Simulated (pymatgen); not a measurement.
# X-ray and neutron powder patterns of K₃MoCl₆

K₃MoCl₆, cubic, space group Fm3̄m (No. 225); a = 10.826 Å (computed by DFT). The two patterns below are simulations from the same structure, for X-rays of 0.4959 Å and neutrons of 1.909 Å (without magnetic scattering). The axis d doesn’t depend on the wavelength, so lines of the same planes stand at the same place.

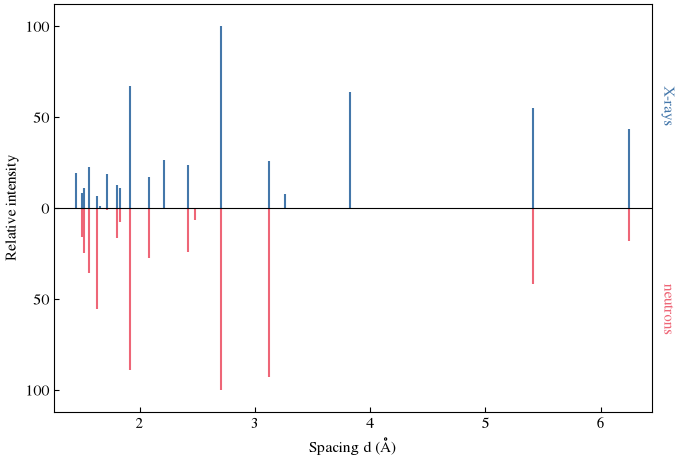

(400), at d = 2.706 Å, is the strongest line with both in the range shown. (222) goes from 26 % with X-rays to 93 % with neutrons. X-rays scatter from electrons, so Mo with 42 of them outweighs Cl with 17, and the atoms' scattering falls off towards small d. Neutrons scatter from nuclei, without such a fall-off, and with scattering lengths that have nothing to do with the number of electrons: 6.7 fm for Mo, 3.7 fm for K and 9.6 fm for Cl. The X-ray pattern was computed with the atoms at rest, the neutron pattern with B factors of 1.0 to 1.6 Å². Both patterns are scaled to their strongest line in the range shown; lines under about 0.5 % are missing. Whether K₃MoCl₆ takes this structure at room conditions isn't tested here.

Measured cost of the runs behind these results (pymatgen, K3MoCl6), all on 1 thread of Arm Neoverse V1, shared host:

| run | wall time |
| --- | --- |
| X-ray powder pattern | 1.6 s |
| neutron powder pattern | 1.5 s |
